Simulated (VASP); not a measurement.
# The crystal structure of W₂B

W₂B in the tetragonal space group I4/mcm, a = 5.495 Å and c = 4.692 Å. The picture shows the structure after relaxing cell and atoms with PBEsol with D3(BJ) dispersion in VASP.

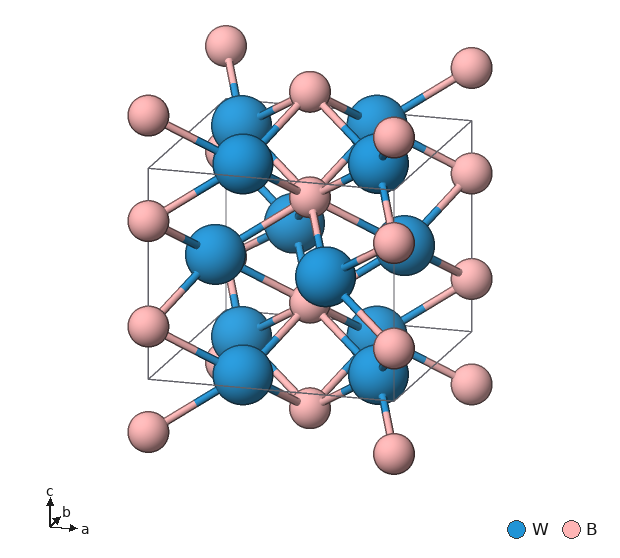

Thin lines mark the conventional cell. Atoms beyond the cell are drawn where they complete the neighbours of those inside.

**How many B atoms surround each W, and how far away?** Four B, 2.36 Å away.

**And seen from B: to which atoms is it bound?** To eight W.

**Which formula do these two numbers give?** Each W has 4 bonds to B and each B has 8 to W, so there are 4/8 B for each W: W₂B.

The relaxed cell's volume is 3.7 % smaller than the measured one.

Run time: 32 s on 4 MPI ranks of Intel Xeon 6975P-C (Granite Rapids), shared host (VASP, cell relaxation, PBEsol+D3(BJ), BW2, 6 atoms, k-mesh 5×5×5, cutoff 520 eV).
